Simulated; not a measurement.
# GaC2: from a guess to a relaxed structure

Aim: relax a trial structure of GaC2 and see where it ends.

Method: DFT PBE, scalar-relativistic, plane waves, PAW.

## 1. The structure to begin with

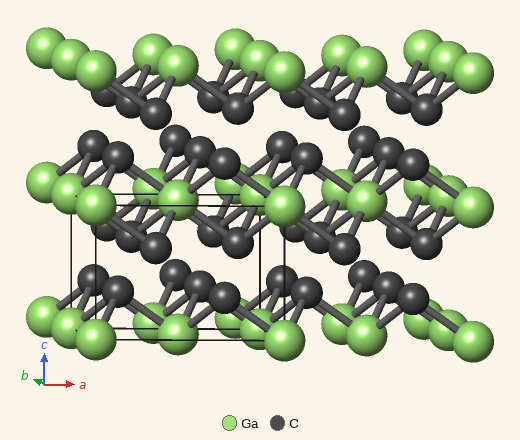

The starting structure, seen slightly off an axis (gallium green, carbon dark grey). 2×2×2 cells are drawn. Atoms on the faces are drawn again on the opposite ones. The cell drawn here is the conventional one.

Cell or atoms stand a little off a more symmetric structure (P-3m1 at a tolerance of 0.3 Å), so results at this geometry aren't those of that ideal crystal.

Coordinates:

```xyz
3
Lattice="2.4968 -1.4069 0.0000 2.4968 1.4069 0.0000 -0.1035 0.0000 3.4812" Properties=species:S:1:pos:R:3 pbc="T T T"
Ga    0.0000    0.0000    0.0000
C     1.5156    0.0000    2.3813
C     3.3746    0.0000    1.1000
```

A structure generator made this guess: 5-, 6-connected net, elements by coordination (C2/m, No. 12). The dimensions are guesses.

## 2. Probe: one point on a coarse mesh

Input file input.yaml:

```yaml
crystal:
  lattice:
    - [2.49684283, -1.40689491, 0.0]
    - [2.49684283, 1.40689491, 0.0]
    - [-0.1034987, 0.0, 3.48122057]
  atoms:
    - { symbol: Ga, position: [0.0, 0.0, 0.0] }
    - { symbol: C, position: [0.317687, 0.317687, 0.68403202] }
    - { symbol: C, position: [0.682313, 0.682313, 0.31596798] }
basis:
  ecutwfc: 420
kpoints:
  mp_grid: { grid: [8, 8, 6] }
hamiltonian:
  xc: pbe
scf:
  occupations: { method: gaussian, width: 0.1 }
  lower_state_search: "off"
output:
  forces: true
  stress: true
  eigenvalues: true
```

The run is started by

```console
> dft run input.yaml --threads 1 --pin off --max-ram 2560MiB --backend cpu --events-out ev --progress --plain --runs-dir out
```

The program printed, shortened:

```text
Warning: RAYON_NUM_THREADS=1 ignored (pool sized by the plan → 1); use --threads N
[...]
Pseudopotentials: kind: paw
Pseudopotential: Ga, paw, valence charge 13, recommended cutoff 420 eV (normal), Ga.paw
Pseudopotential: C, paw, valence charge 4, recommended cutoff 420 eV (normal), C.paw
Functional definition: PBE
[...]
Crystal: 3 atoms, lattice volume = 24.458 Å³
Basis set: ecut = 420 eV, 489 PW (Γ), exchange–correlation on 40×40×48 points (8 copies of the dense FFT grid, shifted against one another)
Bands: 15, of which v1, the nominal top of the filled ones, is band 11 counted from 1 (10 counted from 0)
Symmetry: 4 space group operations
Space group: C2/m (ITA 12), of the structure as read, at distance tolerance 2.9e-5 Å
[...]
SCF converged after 6 iterations
Free energy (F): -4277.513377 eV
[...]
E sigma→0 (E₀):  -4277.511592 eV
Entropy (-TS):   -0.003569 eV (-1.190 meV/atom)
Fermi energy:    13.881792 eV
[...]
--- Forces (eV/Å), atoms counted from 1 ---
  atom   1  Ga     0.00000000     0.00000000    -0.00000000
  atom   2  C     -1.14479204     0.00000000    -5.56736984
  atom   3  C      1.14479204    -0.00000000     5.56736984
[...]
--- Stress (GPa, compression-positive) ---
       61.134597      -0.000000      -8.613613
       -0.000000      41.109987      -0.000000
       -8.613619      -0.000000      24.969256
  P = ⅓ Tr σ = 42.4046 GPa (424.046 kbar)
--- Band table (eV; the first three rows and the last of 114) ---
  k-point 0: bands = ["-3.7245", "-1.1020", "-1.0817", "-1.0721", "-0.7374", "-0.6851", "5.7578", "7.8311", "13.5702", "14.6254", "14.7909", "16.6204", "19.4635", "22.6748", "24.6893"]
[...]
```

Wall time 2.3 s (1 thread of Arm Neoverse V2, shared host); peak memory 0.31 GiB.

From the probe: pressure 42.4 GPa, largest force 5.68 eV/Å, gap on this mesh none (metal). A guess like this is first relaxed loosely on the coarse mesh.

## 3. Spin check on a coarse mesh

Changes to input.yaml since step 2:

```diff
@@ -7,4 +7,4 @@
     - { symbol: Ga, position: [0.0, 0.0, 0.0] }
-    - { symbol: C, position: [0.317687, 0.317687, 0.68403202] }
-    - { symbol: C, position: [0.682313, 0.682313, 0.31596798] }
+    - { symbol: C, position: [0.317687, 0.317687, 0.68403202], spin: 1.0 }
+    - { symbol: C, position: [0.682313, 0.682313, 0.31596798], spin: 1.0 }
 basis:
@@ -22 +22,4 @@
   eigenvalues: true
+  populations: true
+magnetization:
+  spin_polarized: true
```

The run is started by

```console
> dft run input.yaml --threads 1 --pin off --max-ram 2560MiB --backend cpu --events-out ev --progress --plain --runs-dir out
```

The program printed, shortened:

```text
[...]
SCF converged after 17 iterations
Magnetization: 0.0000 μB (10.5000 up, 10.5000 down)
Absolute magnetization: 0.0000 μB (∫|ρ↑−ρ↓|, with the PAW one-centre terms)
Spin contamination: 0.0000 ħ² per cell (⟨S²⟩ above its minimum at these occupations)
Per-site moments (μB) at R_I (Å): [(5.128495618760189e-10, 0.8074349485449097), (3.151575391595044e-8, 0.8074349485449097), (3.151575390799197e-8, 0.8074349485449098)]
[...]
  P = ⅓ Tr σ = 42.4043 GPa (424.043 kbar)
--- Band table (eV; the first three rows and the last of 228) ---
  k-point 0 ↑: bands = ["-3.7246", "-1.1022", "-1.0820", "-1.0723", "-0.7377", "-0.6854", "5.7578", "7.8311", "13.5702", "14.6253", "14.7909", "16.6203", "19.4635", "22.6747", "24.6892", "26.8956"]
[...]
--- Löwdin populations: 3 sites ---
  site symbol       q [e]    m [muB]
     0     Ga     12.3366     0.0000
     1      C      4.3049     0.0000
     2      C      4.3049     0.0000
  spilling = 0.002550 (of n_electrons = 21.000000)
```

It took 10 s on 1 thread of Arm Neoverse V2, shared host; peak memory 0.34 GiB.

Site by site:

```tsv
atom	Löwdin electrons
Ga1	12.34
C2	4.30
C3	4.30
```

The same cell is solved with trial moments on C. The largest site moment that stays is 0.00 μB and the cell's total 0.00 μB. The workflow keeps spin only above 0.25 μB on a site, so the next run goes without spin.

(Continued in part 2 of 3.)
